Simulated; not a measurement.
**Ti₃O₅ (cell with a defect): density, localisation and related maps**

Input file:

```
crystal:
  lattice:
    - [4.6403500729, -4.6403500729, 0.0]
    - [4.6403500729, 4.6403500729, 0.0]
    - [-4.6403500729, 0.0, 6.0122252878]
  atoms:
    - { symbol: Ti, position: [0.0, 0.5, 0.0] }
    - { symbol: Ti, position: [0.25, 0.75, 0.5] }
    - { symbol: Ti, position: [0.5, 0.0, 0.0] }
    - { symbol: Ti, position: [0.75, 0.25, 0.5] }
    - { symbol: Ti, position: [0.125, 0.125, 0.25] }
    - { symbol: Ti, position: [0.375, 0.375, 0.75] }
    - { symbol: Ti, position: [0.625, 0.625, 0.25] }
    - { symbol: Ti, position: [0.875, 0.875, 0.75] }
    - { symbol: Ti, position: [0.125, 0.8193530348, 0.25], spin: 2.0 }
    - { symbol: O, position: [0.375, 0.0693530348, 0.75] }
    - { symbol: O, position: [0.625, 0.3193530348, 0.25] }
    - { symbol: O, position: [0.875, 0.5693530348, 0.75] }
    - { symbol: O, position: [0.3056469652, 0.5, 0.0] }
    - { symbol: O, position: [0.5556469652, 0.75, 0.5] }
    - { symbol: O, position: [0.8056469652, 0.0, 0.0] }
    - { symbol: O, position: [0.0556469652, 0.25, 0.5] }
    - { symbol: O, position: [0.6943530348, 0.5, 0.0] }
    - { symbol: O, position: [0.9443530348, 0.75, 0.5] }
    - { symbol: O, position: [0.1943530348, 0.0, 0.0] }
    - { symbol: O, position: [0.4443530348, 0.25, 0.5] }
    - { symbol: O, position: [0.125, 0.4306469652, 0.25] }
    - { symbol: O, position: [0.375, 0.6806469652, 0.75] }
    - { symbol: O, position: [0.625, 0.9306469652, 0.25] }
    - { symbol: O, position: [0.875, 0.1806469652, 0.75] }
  host:
    lattice:
      - [4.6403500729, 0.0, 0.0]
      - [0.0, 4.6403500729, 0.0]
      - [0.0, 0.0, 3.0061126439]
    atoms:
      - { symbol: Ti, position: [0.5, 0.5, 0.0] }
      - { symbol: Ti, position: [0.0, 0.0, 0.5] }
      - { symbol: O, position: [0.6943530348, 0.6943530348, 0.5] }
      - { symbol: O, position: [0.8056469652, 0.1943530348, 0.0] }
      - { symbol: O, position: [0.1943530348, 0.8056469652, 0.0] }
      - { symbol: O, position: [0.3056469652, 0.3056469652, 0.5] }
basis:
  ecutwfc: 420
  xc_grid: 2
kpoints:
  mp_grid: { grid: [2, 2, 2], shift: [0.0, 0.0, 0.0] }
hamiltonian:
  xc: pbe
  hubbard: { sites: [{ species: Ti, l: d, u_eff: 4.0 }] }
scf:
  occupations: { method: gaussian, width: 0.01 }
output:
  forces: true
  stress: false
  eigenvalues: true
  populations: true
  charged_corrections: { defect_position: [0.125, 0.81935303, 0.25] }
  write_density: true
  write_potential: true
  elf: true
  volumetric_format: npy
magnetization:
  spin_polarized: true
relax:
  adjacent_minimum: "off"
  f_tol: 0.025
  max_steps: 45
```

Command:

```sh
dft run input.yaml --threads 4 --pin off --max-ram 10240MiB --backend cpu --events-out ev --progress --plain --runs-dir out
```

The fields are those of the run's last geometry, not of the input's.

The SCF solution may not be the lowest one; Hubbard U of 4 eV on Ti d only; spin-polarised.

Method: DFT PBE+U, scalar-relativistic, plane waves, PAW.

In a PAW calculation such maps are meaningful between the atoms, not at the nuclei.

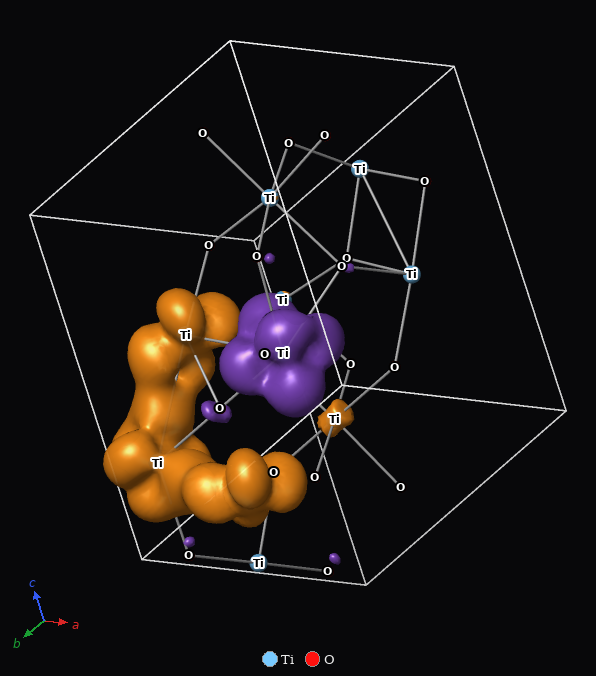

Figure 1. Isosurfaces of the spin density at +0.06 (orange) and −0.06 e/Å³ (purple), seen at an oblique angle. Sticks mark near contacts.

### Which atoms carry the moments, and with what signs?

The spin density sits on Ti: +1.1 μB, +0.6 μB (×2) and −1.3 μB in one cell of 24 atoms, with smaller moments on other sites: Ti (up to +0.07 μB): ferrimagnetic (opposed moments on unlike sites) in this solution. The cell of the calculation (24 atoms) carries 2.0 μB of net spin moment.

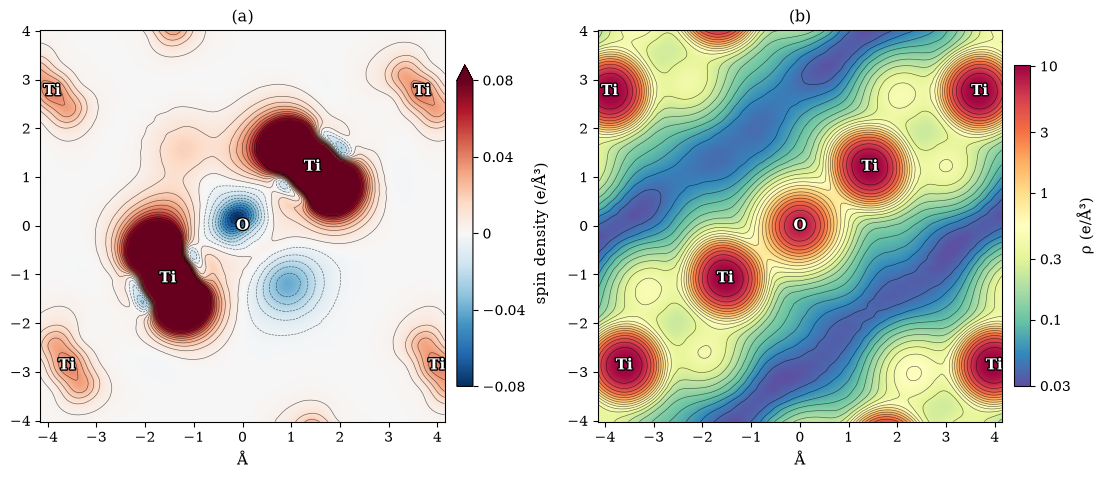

Figure 2. (a) spin density; (b) valence charge density (pseudo) on the (11̄0) plane of the calculation cell.

### What does the map show?

The section cuts through Ti and O sites.
Atoms just off the plane (O, 0.9 Å away) can leave unmarked features too.
Ti–O (1.88 Å): the density is about 0.81 e/Å³ at the midpoint.
Ti–Ti (2.74 Å): the density is about 0.24 e/Å³ at the midpoint.
Between the atoms the lowest density in this plane is 0.03 e/Å³.

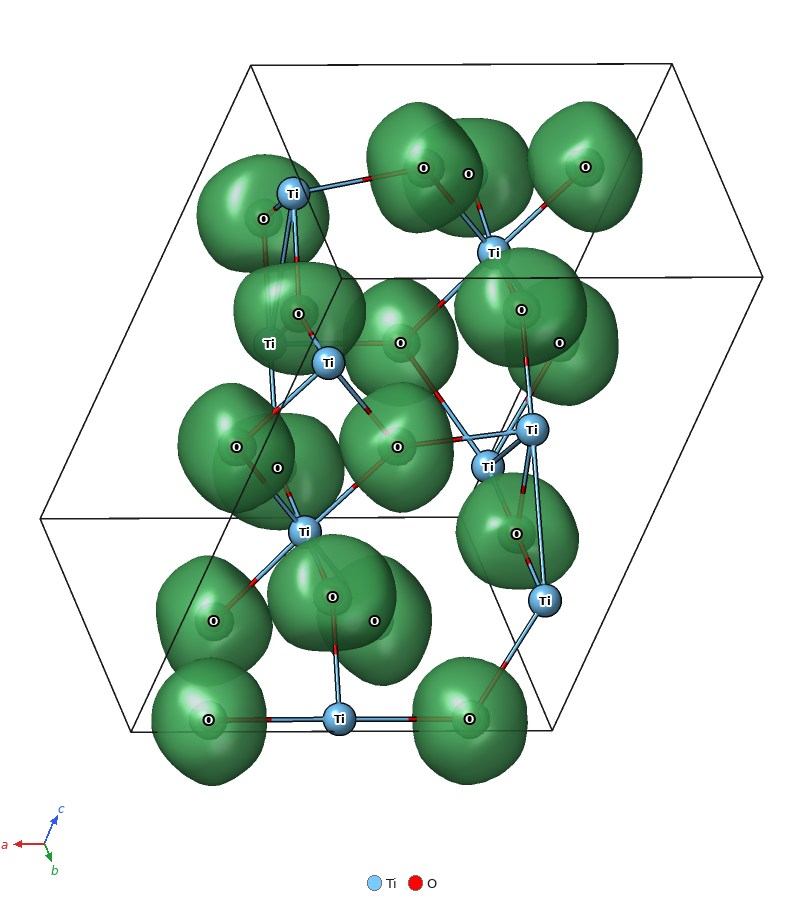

Figure 3. Isosurface of the electron localisation function at 0.6 (green), seen at an oblique angle. Only the valence region is drawn (cores and ρ < 0.01 e/Å³ removed). Sticks mark near contacts.

### Describe the localisation domains.

The surface consists of 15 regions wrapped around O (the valence shell of each), counted in one cell of 24 atoms. Regions shared between cells count once. Along the contacts the grid gives the following. Ti–O (1.86 Å): the ELF peaks at about 0.80 in the valence shell of O, 0.6 Å from its nucleus, and is about 0.25 at the midpoint (no localised pair shows between them). Ti–Ti (2.44 Å): the ELF is about 0.05 at the midpoint: no shared electron pair shows on this line.

Run time: the PBE+U relaxation behind this (24 atoms in its input) needed 5.4 min on 4 threads of Arm Neoverse V1, with a peak memory of 1.3 GiB. The machine was shared with other jobs. The program was a development build.
